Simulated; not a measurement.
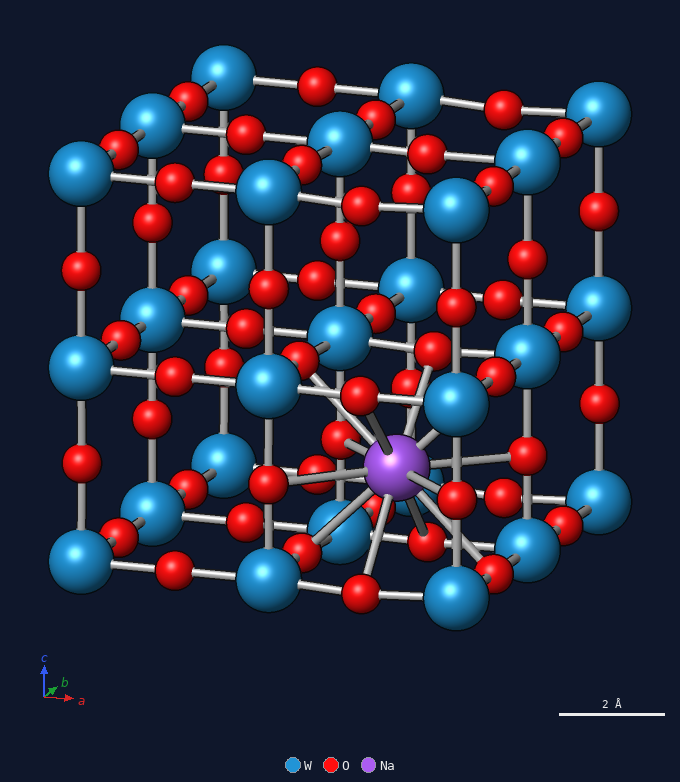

**Figure 1.** The structure as given in the input (ball-and-stick view of the cell of the calculation, seen slightly off an axis). An atom can appear more than once, as a periodic image.

# Geometry relaxation of NaW8O24 (part 1 of 7)

- system: NaW8O24 (defect cell, 33 atoms in the cell)
- method: DFT PBE+U, scalar-relativistic, plane waves, PAW, Ueff = 6.2 eV on W d, spin-polarised

The structure derives from a Materials Project entry. It belongs to a series of runs on one base structure; here: Na interstitial, charge +0, atoms relaxed at the host's cell. Figures and captions count atoms from 1; the log counts them from 0 in places.

Output
```
W: projections on atomic orbitals take those of the free atom [Kr 4d10 4f14] 5s2 5p6 5d4 6s2, of charge +0.00 (hamiltonian.pseudopotentials.projection_atoms); the dataset's partial waves leave at most 6.5e-5 of an orbital's norm unspanned inside its sphere
O: projections on atomic orbitals take those of the free atom [He] 2s2 2p4, of charge +0.00 (hamiltonian.pseudopotentials.projection_atoms); the dataset's partial waves leave at most 1.9e-8 of an orbital's norm unspanned inside its sphere
Na: projections on atomic orbitals take those of the free atom [He] 2s2 2p6 3s1, of charge +0.00 (hamiltonian.pseudopotentials.projection_atoms); the dataset's partial waves leave at most 1.8e-8 of an orbital's norm unspanned inside its sphere
Engine: dft, x86_64-unknown-linux-gnu
Pseudopotentials: kind: paw
Pseudopotential: W, paw, valence charge 14, recommended cutoff 420 eV (normal), W.paw
Pseudopotential: O, paw, valence charge 6, recommended cutoff 420 eV (normal), O.paw
Pseudopotential: Na, paw, valence charge 9, recommended cutoff 420 eV (normal), Na.paw
Functional definition: PBE
  parameter kappa = 0.804
  parameter beta = 0.06672455060314922
  exchange = pbe_x(kappa = kappa, mu = beta*pi^2/3)
  correlation = pbe_c(beta = beta)
Crystal: 33 atoms, lattice volume = 448.469 Å³
Basis set: ecut = 420 eV, 8733 PW (Γ), exchange–correlation on 108×108×108 points (8 copies of the dense FFT grid, shifted against one another)
Bands: 167, of which v1, the nominal top of the filled ones, is band 133 counted from 1 (132 counted from 0)
Symmetry: 1 space group operations
Space group: P1 (ITA 1), of the structure as read, at distance tolerance 7.7e-5 Å
Magnetic group: BNS 1.1 (UNI 1), of the structure as read, at distance tolerance 7.7e-5 Å
k-points: 4 of 8 (time reversal used)
Non-local potential: W, projectors of the file, l = 0: 3, l = 1: 2, l = 2: 2, l = 3: 1
Non-local potential: O, projectors of the file, l = 0: 2, l = 1: 2, l = 2: 1
Non-local potential: Na, projectors of the file, l = 0: 3, l = 1: 2, l = 2: 1
PAW form: soft (Blöchl's): semilocal exchange-correlation on the pseudo side does not see the compensation charge
PAW one-centre angular grid: W, 590 points (default); XC on 64 Gauss nodes
PAW one-centre angular grid: O, 110 points (default); XC on 64 Gauss nodes
PAW one-centre angular grid: Na, 110 points (default); XC on 64 Gauss nodes
Initial density: superposition of atomic densities (chi_scale 0.1, normalization cell, long waves kept (reshape's long-wave potential 0.28 eV rms))
Starting moments: Σ|m| = 1.001 μB on 13 of 33 sites
Initial wavefunctions: pseudopotential atomic-orbital guess
Functional: x = pbe(κ = 0.804, μ = 0.2195149727645171), c = pbe(β = 0.06672455060314922)
SCF iter   1: F=—  HF=-98168.956011 eV  |F-HF|=—  |Δ(HF+E_count)|=         —  Δρ=8.36e-2 (↑7.90e-2 ↓8.36e-2)  dr2=1.29e2  dr2_m=5.19e-2  M=0.414 μB ∫|m|=0.452 μB  β_m=0.30  ethr=3.10e-3  ⟨swp⟩=6.0  Hψ=4709  notcnv=0  defer=132
preconditioner: auto → Kerker (q_TF=auto, 2.499 Å⁻¹)  [metal: Δε(μ)=0.001 eV  Ē_g=13.612 eV  σ=0.010 eV  W_gap=0.04  n_scr=122 (ndim 8)  ℏωp=24.4 eV  f_vac=0.108  D(μ)=64.91/eV (n_scr^D=1020)]
spin=Collinear: Kerker preconditioning applied to the charge; magnetization (m = ρ↑ − ρ↓) channel mixes plain (no charge-response kernel on spin).
SCF iter   2: F=—  HF=-98144.729027 eV  |F-HF|=—  |Δ(HF+E_count)|=    2.42e1  Δρ=4.29e-2 (↑3.86e-2 ↓4.29e-2)  dr2=3.57e1  dr2_m=7.30e-2  M=1.000 μB ∫|m|=1.022 μB  β_m=0.30  ethr=3.10e-3  ⟨swp⟩=3.0  Hψ=2400  notcnv=0  defer=232
preconditioner: auto → Resta (q_TF=auto, 2.499 Å⁻¹)  ε∞=4.7  [insulator: Δε(μ)=0.083 eV  Ē_g=12.579 eV  σ=0.010 eV  W_gap=1.00  n_scr=122 (ndim 8)  ℏωp=24.4 eV  f_vac=0.116  D(μ)=0.00/eV (n_scr^D=0)  ε∞_Penn≈4.7]
spin=Collinear: Resta preconditioning applied to the charge; magnetization (m = ρ↑ − ρ↓) channel mixes plain (no charge-response kernel on spin).
SCF iter   3: F=—  HF=-98137.131213 eV  |F-HF|=—  |Δ(HF+E_count)|=    7.60e0  Δρ=2.08e-2 (↑2.08e-2 ↓1.96e-2)  dr2=3.43e0  dr2_m=4.92e-2  M=1.000 μB ∫|m|=1.042 μB  β_m=0.30  ethr=3.10e-3  ⟨swp⟩=3.0  Hψ=2441  notcnv=0  defer=232
SCF iter   4: F=—  HF=-98137.109516 eV  |F-HF|=—  |Δ(HF+E_count)|=   2.17e-2  Δρ=1.20e-2 (↑9.63e-3 ↓1.20e-2)  dr2=2.31e0  dr2_m=3.86e-2  M=1.000 μB ∫|m|=1.083 μB  β_m=0.30  ethr=1.29e-3  ⟨swp⟩=2.0  Hψ=2132  notcnv=0  defer=232
SCF iter   5: F=—  HF=-98136.901902 eV  |F-HF|=—  |Δ(HF+E_count)|=   2.08e-1  Δρ=6.80e-3 (↑6.80e-3 ↓3.92e-3)  dr2=5.92e-1  dr2_m=2.90e-2  M=1.000 μB ∫|m|=1.163 μB  β_m=0.30  ethr=8.73e-4  ⟨swp⟩=3.0  Hψ=1984  notcnv=0  defer=232
SCF iter   6: F=—  HF=-98136.894534 eV  |F-HF|=—  |Δ(HF+E_count)|=   7.37e-3  Δρ=3.60e-3 (↑3.60e-3 ↓2.30e-3)  dr2=1.03e-1  dr2_m=2.20e-2  M=1.000 μB ∫|m|=1.268 μB  β_m=0.30  ethr=2.24e-4  ⟨swp⟩=2.0  Hψ=1605  notcnv=0  defer=232
SCF iter   7: F=—  HF=-98136.950473 eV  |F-HF|=—  |Δ(HF+E_count)|=   5.59e-2  Δρ=3.49e-3 (↑3.49e-3 ↓1.79e-3)  dr2=8.52e-2  dr2_m=1.69e-2  M=1.000 μB ∫|m|=1.369 μB  β_m=0.30  ethr=3.89e-5  ⟨swp⟩=3.0  Hψ=1693  notcnv=0  defer=232
SCF iter   8: F=—  HF=-98136.981046 eV  |F-HF|=—  |Δ(HF+E_count)|=   3.06e-2  Δρ=2.39e-3 (↑1.60e-3 ↓2.39e-3)  dr2=2.11e-2  dr2_m=1.30e-2  M=1.000 μB ∫|m|=1.459 μB  β_m=0.30  ethr=3.22e-5  ⟨swp⟩=3.0  Hψ=1981  notcnv=0  defer=232
SCF iter   9: F=—  HF=-98137.001157 eV  |F-HF|=—  |Δ(HF+E_count)|=   2.01e-2  Δρ=1.72e-3 (↑1.72e-3 ↓1.47e-3)  dr2=9.57e-4  dr2_m=1.03e-2  M=1.000 μB ∫|m|=1.544 μB  β_m=0.30  ethr=7.98e-6  ⟨swp⟩=3.0  Hψ=2188  notcnv=0  defer=232
Mixer restart at iter 9: flushing history
spin-set hold released at iteration 9 (site moments contracting): the magnetisation degrees of freedom join the quasi-Newton model from the next iteration; the mixer history was flushed
SCF iter  10: F=—  HF=-98137.018082 eV  |F-HF|=—  |Δ(HF+E_count)|=         —  Δρ=1.55e-3 (↑1.55e-3 ↓1.28e-3)  dr2=8.05e-4  dr2_m=8.05e-3  M=1.000 μB ∫|m|=1.617 μB  β_m=0.30  ethr=3.61e-7  ⟨swp⟩=2.5  Hψ=2449  notcnv=0  defer=232
Mixer restart at iter 10: flushing history
SCF iter  11: F=—  HF=-98137.030432 eV  |F-HF|=—  |Δ(HF+E_count)|=   1.23e-2  Δρ=1.38e-3 (↑1.38e-3 ↓1.13e-3)  dr2=7.56e-4  dr2_m=6.30e-3  M=1.000 μB ∫|m|=1.682 μB  β_m=0.36  ethr=3.04e-7  ⟨swp⟩=3.0  Hψ=2369  notcnv=0  defer=232
SCF iter  12: F=—  HF=-98137.057801 eV  |F-HF|=—  |Δ(HF+E_count)|=   2.74e-2  Δρ=7.85e-4 (↑7.85e-4 ↓6.11e-4)  dr2=4.19e-4  dr2_m=1.87e-3  M=1.000 μB ∫|m|=1.901 μB  β_m=0.82  ethr=2.85e-7  ⟨swp⟩=4.0  Hψ=3038  notcnv=0  defer=232
SCF iter  13: F=—  HF=-98137.068699 eV  |F-HF|=—  |Δ(HF+E_count)|=   1.09e-2  Δρ=3.01e-4 (↑3.01e-4 ↓1.48e-4)  dr2=4.46e-4  dr2_m=1.21e-4  M=1.000 μB ∫|m|=2.110 μB  β_m=0.91  ethr=1.58e-7  ⟨swp⟩=3.0  Hψ=3241  notcnv=0  defer=232
SCF iter  14: F=—  HF=-98138.999239 eV  |F-HF|=—  |Δ(HF+E_count)|=         —  Δρ=1.36e-2 (↑1.26e-2 ↓1.36e-2)  dr2=6.31e-1  dr2_m=5.44e-1  M=-1.000 μB ∫|m|=1.616 μB  β_m=1.00  ethr=1.58e-7  ⟨swp⟩=2.5  Hψ=2497  notcnv=0  defer=232
Mixer restart at iter 14: flushing history
SCF iter  15: F=—  HF=-98137.065453 eV  |F-HF|=—  |Δ(HF+E_count)|=    1.93e0  Δρ=4.75e-3 (↑4.73e-3 ↓4.75e-3)  dr2=2.88e-1  dr2_m=1.45e-2  M=-1.000 μB ∫|m|=1.664 μB  β_m=0.91  ethr=1.89e-5  ⟨swp⟩=4.1  Hψ=3343  notcnv=0  defer=232
SCF iter  16: F=—  HF=-98137.134200 eV  |F-HF|=—  |Δ(HF+E_count)|=   6.87e-2  Δρ=5.85e-3 (↑5.68e-3 ↓5.85e-3)  dr2=5.32e-1  dr2_m=5.00e-3  M=-1.000 μB ∫|m|=1.729 μB  β_m=0.61  ethr=1.89e-5  ⟨swp⟩=4.0  Hψ=3294  notcnv=0  defer=232
SCF iter  17: F=—  HF=-98137.031170 eV  |F-HF|=—  |Δ(HF+E_count)|=   1.03e-1  Δρ=1.23e-3 (↑1.23e-3 ↓1.19e-3)  dr2=8.22e-3  dr2_m=4.61e-3  M=-1.000 μB ∫|m|=1.732 μB  β_m=0.84  ethr=1.89e-5  ⟨swp⟩=3.0  Hψ=2756  notcnv=0  defer=232
SCF iter  18: F=—  HF=-98137.045082 eV  |F-HF|=—  |Δ(HF+E_count)|=   1.39e-2  Δρ=1.10e-3 (↑9.81e-4 ↓1.10e-3)  dr2=1.50e-2  dr2_m=7.93e-4  M=-1.000 μB ∫|m|=1.824 μB  β_m=0.72  ethr=3.10e-6  ⟨swp⟩=3.5  Hψ=2618  notcnv=0  defer=232
SCF iter  19: F=—  HF=-98137.044772 eV  |F-HF|=—  |Δ(HF+E_count)|=         —  Δρ=4.54e-4 (↑3.28e-4 ↓4.54e-4)  dr2=1.06e-3  dr2_m=2.83e-4  M=-1.000 μB ∫|m|=1.867 μB  β_m=0.72  ethr=3.10e-6  ⟨swp⟩=2.0  Hψ=2256  notcnv=0  defer=232
Mixer restart at iter 19: flushing history
SCF iter  20: F=—  HF=-98137.045858 eV  |F-HF|=—  |Δ(HF+E_count)|=         —  Δρ=3.67e-4 (↑2.76e-4 ↓3.67e-4)  dr2=9.53e-4  dr2_m=1.89e-4  M=-1.000 μB ∫|m|=1.877 μB  ethr=4.01e-7  ⟨swp⟩=3.0  Hψ=2036  notcnv=0  defer=232
Mixer restart at iter 20: flushing history
SCF iter  21: F=—  HF=-98137.070401 eV  |F-HF|=—  |Δ(HF+E_count)|=         —  Δρ=3.18e-4 (↑3.18e-4 ↓1.69e-4)  dr2=7.56e-4  dr2_m=8.71e-5  M=1.000 μB ∫|m|=2.129 μB  β_m=0.72  ethr=1.58e-7  ⟨swp⟩=5.0  Hψ=3248  notcnv=0  defer=232
SCF iter  22: F=—  HF=-98137.071147 eV  |F-HF|=—  |Δ(HF+E_count)|=   7.45e-4  Δρ=3.10e-4 (↑3.10e-4 ↓1.86e-4)  dr2=7.70e-4  dr2_m=7.91e-5  M=1.000 μB ∫|m|=2.130 μB  β_m=0.86  ethr=1.58e-7  ⟨swp⟩=2.0  Hψ=2340  notcnv=0  defer=232
SCF iter  23: F=—  HF=-98137.072040 eV  |F-HF|=—  |Δ(HF+E_count)|=   8.93e-4  Δρ=3.66e-4 (↑3.66e-4 ↓2.42e-4)  dr2=1.33e-3  dr2_m=7.85e-5  M=1.000 μB ∫|m|=2.133 μB  β_m=0.13  ethr=1.58e-7  ⟨swp⟩=2.8  Hψ=2098  notcnv=0  defer=232
SCF iter  24: F=—  HF=-98137.072678 eV  |F-HF|=—  |Δ(HF+E_count)|=   6.38e-4  Δρ=2.36e-4 (↑2.36e-4 ↓5.57e-5)  dr2=1.70e-4  dr2_m=7.15e-5  M=1.000 μB ∫|m|=2.134 μB  β_m=0.08  ethr=1.58e-7  ⟨swp⟩=2.5  Hψ=2095  notcnv=0  defer=232
SCF iter  25: F=—  HF=-98137.073439 eV  |F-HF|=—  |Δ(HF+E_count)|=   7.61e-4  Δρ=2.27e-4 (↑2.27e-4 ↓5.61e-5)  dr2=1.46e-4  dr2_m=6.78e-5  M=1.000 μB ∫|m|=2.136 μB  β_m=0.51  ethr=6.42e-8  ⟨swp⟩=2.5  Hψ=2145  notcnv=0  defer=232
SCF iter  26: F=—  HF=-98137.076898 eV  |F-HF|=—  |Δ(HF+E_count)|=   3.46e-3  Δρ=1.96e-4 (↑1.96e-4 ↓5.21e-5)  dr2=9.27e-5  dr2_m=5.17e-5  M=1.000 μB ∫|m|=2.139 μB  β_m=0.93  ethr=5.52e-8  ⟨swp⟩=4.0  Hψ=3089  notcnv=0  defer=232
SCF iter  27: F=—  HF=-98137.079504 eV  |F-HF|=—  |Δ(HF+E_count)|=   2.61e-3  Δρ=1.70e-4 (↑1.70e-4 ↓6.11e-5)  dr2=1.03e-4  dr2_m=3.49e-5  M=1.000 μB ∫|m|=2.135 μB  β_m=0.96  ethr=3.50e-8  ⟨swp⟩=3.5  Hψ=3231  notcnv=0  defer=232
SCF iter  28: F=—  HF=-98137.080918 eV  |F-HF|=—  |Δ(HF+E_count)|=   1.41e-3  Δρ=1.65e-4 (↑1.65e-4 ↓9.49e-5)  dr2=1.92e-4  dr2_m=2.25e-5  M=1.000 μB ∫|m|=2.132 μB  β_m=0.53  ethr=3.50e-8  ⟨swp⟩=3.6  Hψ=3149  notcnv=0  defer=232
SCF iter  29: F=—  HF=-98137.081955 eV  |F-HF|=—  |Δ(HF+E_count)|=   1.04e-3  Δρ=1.29e-4 (↑1.29e-4 ↓4.88e-5)  dr2=8.81e-5  dr2_m=2.38e-5  M=1.000 μB ∫|m|=2.124 μB  β_m=0.40  ethr=3.50e-8  ⟨swp⟩=3.6  Hψ=3061  notcnv=0  defer=232
SCF iter  30: F=—  HF=-98137.082411 eV  |F-HF|=—  |Δ(HF+E_count)|=   4.56e-4  Δρ=1.28e-4 (↑1.28e-4 ↓5.60e-5)  dr2=1.57e-4  dr2_m=2.18e-5  M=1.000 μB ∫|m|=2.121 μB  β_m=0.68  ethr=3.32e-8  ⟨swp⟩=3.4  Hψ=3026  notcnv=0  defer=232
SCF iter  31: F=—  HF=-98137.082478 eV  |F-HF|=—  |Δ(HF+E_count)|=   6.71e-5  Δρ=1.02e-4 (↑1.02e-4 ↓3.36e-5)  dr2=7.60e-5  dr2_m=1.43e-5  M=1.000 μB ∫|m|=2.123 μB  β_m=0.84  ethr=3.32e-8  ⟨swp⟩=2.5  Hψ=1886  notcnv=0  defer=232
SCF iter  32: F=—  HF=-98137.082578 eV  |F-HF|=—  |Δ(HF+E_count)|=   9.95e-5  Δρ=4.78e-5 (↑4.78e-5 ↓4.45e-5)  dr2=2.46e-5  dr2_m=2.68e-6  M=1.000 μB ∫|m|=2.130 μB  β_m=0.79  ethr=2.87e-8  ⟨swp⟩=3.0  Hψ=2257  notcnv=0  defer=232
iter 33 did not close the SCF: its close was put off for a magnetic moment that had not settled (scf_convergence_deferred on its scf_iter line)
SCF iter  33: F=-98137.082613 eV  HF=-98137.082616 eV  |F-HF|=2.38e-6  |Δ(HF+E_count)|=   3.80e-5  Δρ=3.01e-5 (↑3.01e-5 ↓1.80e-5)  dr2=6.48e-6  dr2_m=9.87e-7  M=1.000 μB ∫|m|=2.132 μB  β_m=0.80  ethr=5.90e-9  ⟨swp⟩=13.8  Hψ=7227  notcnv=0
iter 34 did not close the SCF: its close was put off for a magnetic moment that had not settled (scf_convergence_deferred on its scf_iter line)
SCF iter  34: F=-98137.082620 eV  HF=-98137.082620 eV  |F-HF|=2.03e-7  |Δ(HF+E_count)|=   3.91e-6  Δρ=2.39e-5 (↑2.39e-5 ↓9.05e-6)  dr2=4.38e-6  dr2_m=6.53e-7  M=1.000 μB ∫|m|=2.134 μB  β_m=0.90  ethr=2.45e-9  ⟨swp⟩=4.2  Hψ=4971  notcnv=0
iter 35 did not close the SCF: its close was put off for a magnetic moment that had not settled (scf_convergence_deferred on its scf_iter line)
SCF iter  35: F=-98137.082626 eV  HF=-98137.082627 eV  |F-HF|=1.57e-6  |Δ(HF+E_count)|=   7.53e-6  Δρ=1.69e-5 (↑1.69e-5 ↓1.22e-5)  dr2=2.92e-6  dr2_m=1.63e-7  M=1.000 μB ∫|m|=2.136 μB  β_m=0.90  ethr=1.65e-9  ⟨swp⟩=4.0  Hψ=4755  notcnv=0
SCF iter  36: F=-98137.082629 eV  HF=-98137.082630 eV  |F-HF|=2.51e-7  |Δ(HF+E_count)|=   2.38e-6  Δρ=1.21e-5 (↑1.21e-5 ↓6.35e-6)  dr2=1.14e-6  dr2_m=1.20e-7  M=1.000 μB ∫|m|=2.136 μB  ethr=1.10e-9  ⟨swp⟩=2.5  Hψ=4086  notcnv=0
SCF 1 converged in 36 iterations: F = -98137.082629 eV  dr2 = 1.14e-6
  greatest PAW one-centre occupation: 1.000 electrons in one spin orbital (limit 2), on the W atom at site 1 (counted from 0), in its partial waves of l = 0
relax step   1: F+E_penalty+E_count = -98137.08262940 eV  Δ(F+E_penalty+E_count) = +0.000e0 eV  max|allowed force component| = 4.663e0 eV/Å  Δτ_max = 0.0000 Å  (36 SCF iters, dr2 threshold 1.56e-5 eV, accepted)
Initial density: handed on by an earlier stage of this run
Starting moments: Σ|m| = 1.001 μB on 13 of 33 sites; this step starts from the density that it was given
Initial wavefunctions: those handed on with the density
iter 1 solved again at ethr=4.94e-4 eV; its pass at ethr=3.10e-3 eV (dr2=1.31e0 eV) is discarded
```

The PBE+U relaxation behind this (33 atoms in its input) took 4 min (wall time) on 4 threads of AMD EPYC 9R45 (Zen 5), with a peak memory of 2.2 GiB. Command: `dft run input.yaml --threads 4 --pin off --max-ram 10240MiB --backend cpu --events-out ev --progress --plain --runs-dir out`. The machine was shared with other jobs. The program was a development build.
